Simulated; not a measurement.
# Ta_Sn (0) in a 72-atom cell of SnO2 (P4_2/mnm)

One charge state (0) of a substitutional impurity in SnO2 (P4_2/mnm), run in a cell of 72 host atoms with 1 Sn taken out and 1 Ta put in.

Program: an electronic-structure code. Level of theory: plane-wave PAW DFT, r2SCAN; relaxation and single points of a defect supercell. Results are calculated unless marked as measured.

## 1. Starting point

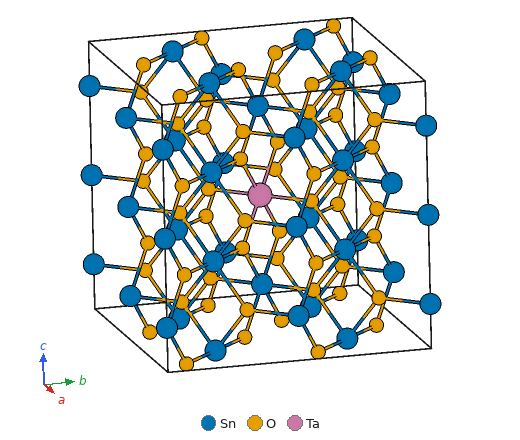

The cell as given, slightly off an axis (tin blue, oxygen orange, tantalum pink). Some periodic images of atoms are drawn too.

The cell holds 72 atoms: 23 Sn, 48 O and 1 Ta. Its edges and angles: a = 9.516 Å, b = 9.516 Å, c = 9.602 Å, α = 90.0°, β = 90.0°, γ = 90.0°. It derives from SnO2 (space group P4_2/mnm). Nearest the centre at fractional (0.500, 0.500, 0.667): Ta68 at 0.00 Å, O71 at 2.06 Å, O18 at 2.06 Å, O28 at 2.07 Å, O45 at 2.07 Å, O34 at 2.07 Å, O51 at 2.07 Å, Sn62 at 3.20 Å.

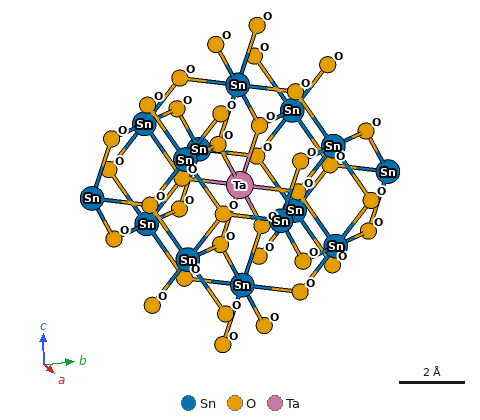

The atoms within 5 Å of the centre.

Screening for the image-charge correction: ε∞ = (4.60, 4.60, 4.91), ε0 = (13.48, 13.48, 10.42), from a response run on this crystal (DFPT, PBEsol) at that run's own cell.

The cell's shortest repeat is 9.5 Å.

The run is spin-polarised, with the moment locked to 1 μB.

## 2. Geometry, r2SCAN

Random displacements of about 0.05 Å break the site symmetry at the start, so that the relaxation can reach a distorted minimum if there is one. Forces are taken at one point at (¼, ¼, ¼). The electron count is odd, so at least one spin is unpaired; this run locks the moment at 1 μB.

The input, q0_M1.relax/input.yaml:

```yaml
crystal:
  lattice:
    - [9.51550307, 0.0, 0.0]
    - [0.0, 9.51550307, 0.0]
    - [0.0, 0.0, 9.60204439]
  atoms:
    - { symbol: Sn, position: [0.25, 0.25, 0.16666667] }
    - { symbol: Sn, position: [0.0, 0.0, 0.0] }
    - { symbol: O, position: [0.09702862, 0.40297138, 0.16666667] }
    - { symbol: O, position: [0.40297138, 0.09702862, 0.16666667] }
    - { symbol: O, position: [0.15297138, 0.15297138, 0.0] }
    - { symbol: O, position: [0.34702862, 0.34702862, 0.0] }
    - { symbol: Sn, position: [0.25, 0.25, 0.5] }
    - { symbol: Sn, position: [0.0, 0.0, 0.33333333] }
    - { symbol: O, position: [0.09702862, 0.40297138, 0.5] }
    - { symbol: O, position: [0.40297138, 0.09702862, 0.5] }
    - { symbol: O, position: [0.15297138, 0.15297138, 0.33333333] }
    - { symbol: O, position: [0.34702862, 0.34702862, 0.33333333] }
    - { symbol: Sn, position: [0.25, 0.25, 0.83333333] }
    - { symbol: Sn, position: [0.0, 0.0, 0.66666667] }
    - { symbol: O, position: [0.09702862, 0.40297138, 0.83333333] }
    - { symbol: O, position: [0.40297138, 0.09702862, 0.83333333] }
    - { symbol: O, position: [0.15297138, 0.15297138, 0.66666667] }
    - { symbol: O, position: [0.34702862, 0.34702862, 0.66666667] }
    - { symbol: Sn, position: [0.25, 0.75, 0.16666667] }
    - { symbol: Sn, position: [0.0, 0.5, 0.0] }
    - { symbol: O, position: [0.09702862, 0.90297138, 0.16666667] }
    - { symbol: O, position: [0.40297138, 0.59702862, 0.16666667] }
    - { symbol: O, position: [0.15297138, 0.65297138, 0.0] }
    - { symbol: O, position: [0.34702862, 0.84702862, 0.0] }
    - { symbol: Sn, position: [0.25, 0.75, 0.5] }
    - { symbol: Sn, position: [0.0, 0.5, 0.33333333] }
    - { symbol: O, position: [0.09702862, 0.90297138, 0.5] }
    - { symbol: O, position: [0.40297138, 0.59702862, 0.5] }
    - { symbol: O, position: [0.15297138, 0.65297138, 0.33333333] }
    - { symbol: O, position: [0.34702862, 0.84702862, 0.33333333] }
    - { symbol: Sn, position: [0.25, 0.75, 0.83333333] }
    - { symbol: Sn, position: [0.0, 0.5, 0.66666667] }
    - { symbol: O, position: [0.09702862, 0.90297138, 0.83333333] }
    - { symbol: O, position: [0.40297138, 0.59702862, 0.83333333] }
    - { symbol: O, position: [0.15297138, 0.65297138, 0.66666667] }
    - { symbol: O, position: [0.34702862, 0.84702862, 0.66666667] }
    - { symbol: Sn, position: [0.75, 0.25, 0.16666667] }
    - { symbol: Sn, position: [0.5, 0.0, 0.0] }
    - { symbol: O, position: [0.59702862, 0.40297138, 0.16666667] }
    - { symbol: O, position: [0.90297138, 0.09702862, 0.16666667] }
    - { symbol: O, position: [0.65297138, 0.15297138, 0.0] }
    - { symbol: O, position: [0.84702862, 0.34702862, 0.0] }
    - { symbol: Sn, position: [0.75, 0.25, 0.5] }
    - { symbol: Sn, position: [0.5, 0.0, 0.33333333] }
    - { symbol: O, position: [0.59702862, 0.40297138, 0.5] }
    - { symbol: O, position: [0.90297138, 0.09702862, 0.5] }
    - { symbol: O, position: [0.65297138, 0.15297138, 0.33333333] }
    - { symbol: O, position: [0.84702862, 0.34702862, 0.33333333] }
    - { symbol: Sn, position: [0.75, 0.25, 0.83333333] }
    - { symbol: Sn, position: [0.5, 0.0, 0.66666667] }
    - { symbol: O, position: [0.59702862, 0.40297138, 0.83333333] }
    - { symbol: O, position: [0.90297138, 0.09702862, 0.83333333] }
    - { symbol: O, position: [0.65297138, 0.15297138, 0.66666667] }
    - { symbol: O, position: [0.84702862, 0.34702862, 0.66666667] }
    - { symbol: Sn, position: [0.75, 0.75, 0.16666667] }
    - { symbol: Sn, position: [0.5, 0.5, 0.0] }
    - { symbol: O, position: [0.59702862, 0.90297138, 0.16666667] }
    - { symbol: O, position: [0.90297138, 0.59702862, 0.16666667] }
    - { symbol: O, position: [0.65297138, 0.65297138, 0.0] }
    - { symbol: O, position: [0.84702862, 0.84702862, 0.0] }
    - { symbol: Sn, position: [0.75, 0.75, 0.5] }
    - { symbol: Sn, position: [0.5, 0.5, 0.33333333] }
    - { symbol: O, position: [0.59702862, 0.90297138, 0.5] }
    - { symbol: O, position: [0.90297138, 0.59702862, 0.5] }
    - { symbol: O, position: [0.65297138, 0.65297138, 0.33333333] }
    - { symbol: O, position: [0.84702862, 0.84702862, 0.33333333] }
    - { symbol: Sn, position: [0.75, 0.75, 0.83333333] }
    - { symbol: Ta, position: [0.5, 0.5, 0.66666667] }
    - { symbol: O, position: [0.59702862, 0.90297138, 0.83333333] }
    - { symbol: O, position: [0.90297138, 0.59702862, 0.83333333] }
    - { symbol: O, position: [0.65297138, 0.65297138, 0.66666667] }
    - { symbol: O, position: [0.84702862, 0.84702862, 0.66666667] }
  host:
    repeats: [2, 2, 3]
    atoms:
      - { symbol: Sn, position: [0.5, 0.5, 0.5] }
      - { symbol: Sn, position: [0.0, 0.0, 0.0] }
      - { symbol: O, position: [0.19405723, 0.80594277, 0.5] }
      - { symbol: O, position: [0.80594277, 0.19405723, 0.5] }
      - { symbol: O, position: [0.30594277, 0.30594277, 0.0] }
      - { symbol: O, position: [0.69405723, 0.69405723, 0.0] }
basis:
  ecutwfc: 500
  xc_grid: 2
hamiltonian:
  xc: r2scan
  pseudopotentials: { kind: paw, paw: { folder: soft_1 } }
kpoints:
  mp_grid: { grid: [1, 1, 1], shift: [0.25, 0.25, 0.25] }
magnetization:
  spin_polarized: true
  initial_magnetization: 1
  spin_locking: { lock_magnetization: hard }
scf:
  occupations: { method: fixed }
  max_iter: 100
output:
  forces: true
  charged_corrections:
    epsilon: [4.6, 4.6, 4.91]
    static_epsilon: [13.48, 13.48, 10.42]
    defect_position: [0.5, 0.5, 0.666667]
relax:
  f_tol: 0.02
  max_steps: 80
  random_displacement: { amplitude: 0.05, seed: 4764 }
checkpoint:
  write: "../q0_M1.relax.run"
  compress: false
  write_wavefunctions: true
  write_every: 100000
```

The run is started by

```
$ dft run input.yaml --threads 4 --pin off --max-ram 15073MiB --backend cpu --events-out ev --progress --plain --runs-dir out
```

Numbers of over 12 decimals in the logs are rounded to 6 here.

The program printed:

```text
[... repeated set-up lines and file paths are left out, and long positions are rounded to six places ...]
Warning: This run holds its total moment fixed (magnetization.spin_locking.lock_magnetization: hard) and mixes its density by anderson or broyden (scf.mixing.algorithm, typed or taken by auto). [...]
Engine: dft, aarch64-unknown-linux-gnu
Pseudopotentials: kind: paw
Pseudopotential: Sn, paw, valence charge 14, recommended cutoff 500 eV (meta_gga), soft_1/Sn.paw
Pseudopotential: O, paw, valence charge 6, recommended cutoff 500 eV (meta_gga), soft_1/O.paw
Pseudopotential: Ta, paw, valence charge 13, recommended cutoff 500 eV (meta_gga), soft_1/Ta.paw
Functional definition: r2SCAN
  parameter k0 = 0.174
  parameter k1 = 0.065
  parameter a1 = 4.9479
  exchange = r2scan_x(k0 = k0, k1 = k1, a1 = a1)
  correlation = r2scan_c
Crystal: 72 atoms, lattice volume = 869.415 Å³
Basis set: ecut = 500 eV, 22119 PW (Γ), exchange–correlation on 144×144×144 points (8 copies of the dense FFT grid, shifted against one another)
Bands: 384, of which v1, the nominal top of the filled ones, is band 312 counted from 1 (311 counted from 0)
Symmetry: 1 space group operations
k-points: 1
Non-local potential: Sn, projectors of the file, l = 0: 2, l = 1: 2, l = 2: 2, l = 3: 1
Non-local potential: O, projectors of the file, l = 0: 2, l = 1: 2, l = 2: 1
Non-local potential: Ta, projectors of the file, l = 0: 3, l = 1: 2, l = 2: 2, l = 3: 1
PAW form: soft (Blöchl's): semilocal exchange-correlation on the pseudo side does not see the compensation charge
PAW frozen core: Sn, regenerated for the run's functional (the file was generated under x = pbe(κ = 0.804, μ = 0.219515), c = pbe(β = 0.066725))
PAW frozen core: O, regenerated for the run's functional (the file was generated under x = pbe(κ = 0.804, μ = 0.219515), c = pbe(β = 0.066725))
PAW frozen core: Ta, regenerated for the run's functional (the file was generated under x = pbe(κ = 0.804, μ = 0.219515), c = pbe(β = 0.066725))
PAW one-centre angular grid: Sn, 590 points (default); XC on 160 Gauss nodes
PAW one-centre angular grid: O, 302 points (default); XC on 160 Gauss nodes
PAW one-centre angular grid: Ta, 590 points (default); XC on 160 Gauss nodes
Initial density: superposition of atomic densities (chi_scale 0.1, normalization cell, long waves kept (reshape's long-wave potential 0.14 eV rms))
Starting moments: Σ|m| = 1 μB on 72 of 72 sites
Initial wavefunctions: pseudopotential atomic-orbital guess
Functional: x = r2scan, c = r2scan; τ floored in thin density (d = 2e-4 eV/Å³)
SCF iter   1: F=—  HF=-176141.226156 eV  |F-HF|=—  |Δ(HF+E_count)|=         —  Δρ=4.17e-2 (↑4.07e-2 ↓4.17e-2)  dr2=4.76e1  dr2_τ=1.57e0  dr2_m=5.18e-3  M=1.000 μB ∫|m|=1.015 μB  β_m=1.20  ethr=3.10e-3  ⟨swp⟩=4.0  Hψ=2475  notcnv=0  defer=140
preconditioner: auto → Resta (q_TF=auto, 2.581 Å⁻¹)  ε∞=3.3  [insulator: Δε(μ)=0.166 eV  Ē_g=20.700 eV  n_scr=250 (ndim 8)  ℏωp=31.2 eV  f_vac=0.000  ε∞_Penn≈3.3]
spin=Collinear: Resta preconditioning applied to the charge; magnetization (m = ρ↑ − ρ↓) channel mixes plain (no charge-response kernel on spin).
SCF iter   2: F=—  HF=-176137.719877 eV  |F-HF|=—  |Δ(HF+E_count)|=    3.51e0  Δρ=2.87e-2 (↑2.87e-2 ↓2.66e-2)  dr2=2.06e1  dr2_τ=2.51e-1  dr2_m=2.73e-1  M=1.000 μB ∫|m|=1.131 μB  β_m=1.20  ethr=3.10e-3  ⟨swp⟩=3.0  Hψ=1340  notcnv=0  defer=138  κ⁻¹=1.0e0(r=1)
SCF iter   3: F=—  HF=-176137.690268 eV  |F-HF|=—  |Δ(HF+E_count)|=   2.96e-2  Δρ=1.78e-2 (↑1.69e-2 ↓1.78e-2)  dr2=6.85e0  dr2_τ=7.43e-2  dr2_m=5.88e-2  M=1.000 μB ∫|m|=1.201 μB  β_m=1.20  ethr=3.10e-3  ⟨swp⟩=3.0  Hψ=1685  notcnv=0  defer=136  κ⁻¹=2.8e-1(r=2)
SCF iter   4: F=—  HF=-176138.606031 eV  |F-HF|=—  |Δ(HF+E_count)|=   9.16e-1  Δρ=1.33e-2 (↑1.33e-2 ↓8.17e-3)  dr2=4.10e0  dr2_τ=1.04e-1  dr2_m=2.90e-1  M=1.000 μB ∫|m|=1.166 μB  β_m=1.20  ethr=1.10e-3  ⟨swp⟩=3.0  Hψ=1781  notcnv=0  defer=137  κ⁻¹=4.8e-2(r=3)
SCF iter   5: F=—  HF=-176138.562490 eV  |F-HF|=—  |Δ(HF+E_count)|=   4.35e-2  Δρ=9.76e-3 (↑9.76e-3 ↓7.01e-3)  dr2=2.41e0  dr2_τ=3.99e-2  dr2_m=8.61e-2  M=1.000 μB ∫|m|=1.099 μB  β_m=1.20  ethr=6.59e-4  ⟨swp⟩=3.0  Hψ=1780  notcnv=0  defer=138  κ⁻¹=5.5e-3(r=4)
SCF iter   6: F=—  HF=-176138.747963 eV  |F-HF|=—  |Δ(HF+E_count)|=   1.85e-1  Δρ=1.17e-2 (↑1.17e-2 ↓2.68e-3)  dr2=3.43e0  dr2_τ=8.89e-2  dr2_m=2.56e-1  M=1.000 μB ∫|m|=1.179 μB  β_m=1.20  ethr=3.87e-4  ⟨swp⟩=4.0  Hψ=1274  notcnv=0  defer=141  κ⁻¹=6.6e-4(r=5)
SCF iter   7: F=—  HF=-176138.474870 eV  |F-HF|=—  |Δ(HF+E_count)|=   2.73e-1  Δρ=4.08e-3 (↑4.08e-3 ↓1.42e-3)  dr2=3.99e-1  dr2_τ=8.87e-3  dr2_m=2.89e-2  M=1.000 μB ∫|m|=1.087 μB  β_m=1.20  ethr=3.87e-4  ⟨swp⟩=3.0  Hψ=1463  notcnv=0  defer=141  κ⁻¹=5.3e-4(r=6)
SCF iter   8: F=—  HF=-176138.502150 eV  |F-HF|=—  |Δ(HF+E_count)|=   2.73e-2  Δρ=6.30e-3 (↑6.30e-3 ↓7.12e-4)  dr2=9.20e-1  dr2_τ=2.04e-2  dr2_m=8.21e-2  M=1.000 μB ∫|m|=1.113 μB  β_m=1.20  ethr=6.40e-5  ⟨swp⟩=3.0  Hψ=1262  notcnv=0  defer=141  κ⁻¹=3.2e-4(r=7)
SCF iter   9: F=—  HF=-176138.490534 eV  |F-HF|=—  |Δ(HF+E_count)|=   1.16e-2  Δρ=3.18e-3 (↑3.18e-3 ↓5.82e-4)  dr2=2.41e-1  dr2_τ=5.23e-3  dr2_m=2.00e-2  M=1.000 μB ∫|m|=1.105 μB  β_m=1.20  ethr=6.40e-5  ⟨swp⟩=3.0  Hψ=1265  notcnv=0  defer=141  κ⁻¹=5.6e-5(r=8)
[...]
relax step   3: F+E_penalty+E_count = -176140.33685552 eV  Δ(F+E_penalty+E_count) = -2.971e-1 eV  max|allowed force component| = 5.118e-1 eV/Å  Δτ_max = 0.0591 Å  (7 SCF iters, dr2 threshold 6.15e-5 eV, accepted)
relax step   4: F+E_penalty+E_count = -176140.37896178 eV  Δ(F+E_penalty+E_count) = -4.211e-2 eV  max|allowed force component| = 1.837e-1 eV/Å  Δτ_max = 0.0235 Å  (5 SCF iters, dr2 threshold 6.66e-5 eV, accepted)
relax step   5: F+E_penalty+E_count = -176140.38200197 eV  Δ(F+E_penalty+E_count) = -3.040e-3 eV  max|allowed force component| = 4.566e-2 eV/Å  Δτ_max = 0.0062 Å  (6 SCF iters, dr2 threshold 4.34e-6 eV, accepted)
[...]
relax step   6: F+E_penalty+E_count = -176140.38226601 eV  Δ(F+E_penalty+E_count) = -2.640e-4 eV  max|allowed force component| = 5.648e-3 eV/Å  Δτ_max = 0.0020 Å  (7 SCF iters, accepted)
NSCF: frozen V_eff on 1 k-points
the band table was solved once a step of the walk had ended and its energy, with any forces and stress, was formed, with the checks that follow a solve (3344 applications of the Hamiltonian). They found nothing against the state; [...]
iter 1 solved again at ethr=3.20e-12 eV; its pass at ethr=3.10e-3 eV (dr2=1.99e-8 eV) is discarded
SCF iter   1: F=—  HF=-176140.382266 eV  |F-HF|=—  |Δ(HF+E_count)|=         —  Δρ=9.49e-7 (↑9.46e-7 ↓9.49e-7)  dr2=1.97e-8  dr2_τ=3.78e-10  dr2_m=1.94e-10  M=1.000 μB ∫|m|=1.077 μB  β_m=1.20  ethr=3.20e-12  ⟨swp⟩=2.0  Hψ=2719  notcnv=0
SCF iter   2: F=-176140.382266 eV  HF=-176140.382266 eV  |F-HF|=1.67e-8  |Δ(HF+E_count)|=   1.56e-8  Δρ=7.13e-7 (↑7.13e-7 ↓7.09e-7)  dr2=1.19e-8  dr2_τ=2.01e-10  dr2_m=6.82e-12  M=1.000 μB ∫|m|=1.077 μB  ethr=3.16e-12  ⟨swp⟩=2.0  Hψ=1399  notcnv=0
SCF 7 converged in 2 iterations: F = -176140.382266 eV  dr2 = 1.19e-8
NSCF: frozen V_eff on 1 k-points
the band table was solved once a step of the walk had ended and its energy, with any forces and stress, was formed, with the checks that follow a solve (2428 applications of the Hamiltonian). They found nothing against the state; [...]
SCF converged after 2 iterations
Stability not checked: this state was not tested for a lower state beside it, because the mixer in use, unlike msr1, does not test its closes by its own steps (another_mixer; see scf.mixing.algorithm and scf.lower_state_search)
Magnetization: 1.0000 μB (312.0000 up, 311.0000 down)
Absolute magnetization: 1.0585 μB (∫|ρ↑−ρ↓|, with the PAW one-centre terms)
Spin contamination: 0.0002 ħ² per cell (⟨S²⟩ above its minimum at these occupations)
Per-site moments (μB) at R_I (Å): [(0.00980478, 0.848021), (0.00806824, 0.850278), (0.00651084, 0.848083), [... 69 left out ...]
Free energy (F): -176140.382266 eV
Harris-Foulkes:  -176140.382266 eV  (|F-HF|=1.67e-8)
Internal energy: -176140.382266 eV  (E = F + TS)
E sigma→0 (E₀):  -176140.382266 eV
Fermi energy:    11.873275 (↑ 11.873275, ↓ 8.811921) eV
--- Per-component energies (eV) ---
  E_band       = -2055.432733
  E_kinetic    = 12475.585498
  E_local      = -38076.194927  (includes V_loc(G=0)·N_el)
  E_nonlocal   = 5820.393878
  E_hartree    = 17239.850149
  E_xc         = -6348.050526
  E_vxc        = -7089.804185  (∫ρ·V_xc dr)
  E_paw        = -117450.587193  (= ΣΔE_a)
  E_vpaw       = -10106.592149  (= ΣTr[D̂ρ^β])
  E_aug_tail   = 0.014711  (compensation charges beyond the density's cutoff)
  E_vtau       = 441.462532  (kinetic-family band-sum trace: ∫τ·v_τ [+ j·A + Jᵃ·Aᵃ] dr)
  E_ewald      = -49816.016533
  E_core_change = 14.622676  (= ΣΔE_core)
  E_smearing   = -0.000000  (= −TS)
  E_closure    = -0.000000  (closes the sum)
  Σ components = -176140.382266   (vs F -176140.382266, Δ=0.00e0)
--- Forces (eV/Å), atoms counted from 1 ---
  atom   1  Sn    -0.00182150    -0.00026622    -0.00214214
  atom   2  Sn     0.00166532    -0.00166655     0.00438422
  [... 15 atoms left out ...]
  atom  18  O      0.00292700    -0.00069297    -0.00049466
  [... 9 atoms left out ...]
  atom  28  O      0.00310380    -0.00151598    -0.00165535
  [... 5 atoms left out ...]
  atom  34  O      0.00092296    -0.00113528    -0.00234510
  [... 10 atoms left out ...]
  atom  45  O     -0.00114914    -0.00050037     0.00454272
  [... 5 atoms left out ...]
  atom  51  O     -0.00086123     0.00096774    -0.00067486
  [... 1 atom left out ...]
  atom  53  O     -0.00161908     0.00429802     0.00015587
  [... 2 atoms left out ...]
  atom  56  Sn     0.00143402    -0.00181656     0.00431384
  [... 5 atoms left out ...]
  atom  62  Sn    -0.00091521    -0.00230150    -0.00153047
  [... 5 atoms left out ...]
  atom  68  Ta    -0.00153523    -0.00357193     0.00255672
  [... 2 atoms left out ...]
  atom  71  O      0.00024185    -0.00331504     0.00017289
  [... 1 atom left out ...]
  max |Σ_I F_I| component: 1.46e-3 eV/Å
--- Band table (eV) ---
  k-point 0 ↑: bands = ["-60.8355", "-26.7413", "-26.6873", "-26.5852", [... 376 left out ...] "20.7250", "20.8682", "20.8760", "20.9411"]
  k-point 0 ↓: bands = ["-60.8333", "-26.7377", "-26.6846", "-26.5818", [... 376 left out ...] "20.7688", "20.9075", "20.9176", "20.9825"]
--- Relaxed structure (6 steps of the walk, 6 accepted, 0 SCFs on fresh bases) ---
  F+E_penalty+E_count = -176140.38226601 eV   max|allowed force component| = 5.648e-3 eV/Å
  atoms:
    - { symbol: Sn, position: [0.250039, 0.249928, 0.166872] }
    - { symbol: Sn, position: [-0.000575, -0.000639, 0.000649] }
    [... 15 atoms left out ...]
    - { symbol: O, position: [0.350665, 0.350663, 0.667004] }
    [... 9 atoms left out ...]
    - { symbol: O, position: [0.403957, 0.594735, 0.508301] }
    [... 5 atoms left out ...]
    - { symbol: O, position: [0.404062, 0.594818, 0.825426] }
    [... 10 atoms left out ...]
    - { symbol: O, position: [0.594838, 0.403918, 0.508269] }
    [... 5 atoms left out ...]
    - { symbol: O, position: [0.594896, 0.403959, 0.825368] }
    [... 1 atom left out ...]
    - { symbol: O, position: [0.652842, 0.151659, 0.666674] }
    [... 2 atoms left out ...]
    - { symbol: Sn, position: [0.499401, 0.499367, 0.000937] }
    [... 5 atoms left out ...]
    - { symbol: Sn, position: [0.499447, 0.499351, 0.332710] }
    [... 5 atoms left out ...]
    - { symbol: Ta, position: [0.499443, 0.499389, 0.666825] }
    [... 2 atoms left out ...]
    - { symbol: O, position: [0.648148, 0.648141, 0.666723] }
    [... 1 atom left out ...]
```

Wall time 6.1 min (4 threads of Arm Neoverse V2, shared host); peak memory 4.9 GiB.

[end of part 1 of 2]

[Logs are printed without paths, hosts, clocks, repeated set-up lines and the standing remarks that a program may print on its own settings, such as how far it seeks lower states.]

[Hosts, paths, dates, database ids (printed as entryN), source tags and the programs' standing remarks are cut or masked in the printed files.]

[A defect's name tells the site on which it was built; relaxed atoms can leave that site.]

[For some hosts the program warned that the k-mesh of the response run may be too coarse for force constants and the static dielectric constant; such warnings are not shown here.]
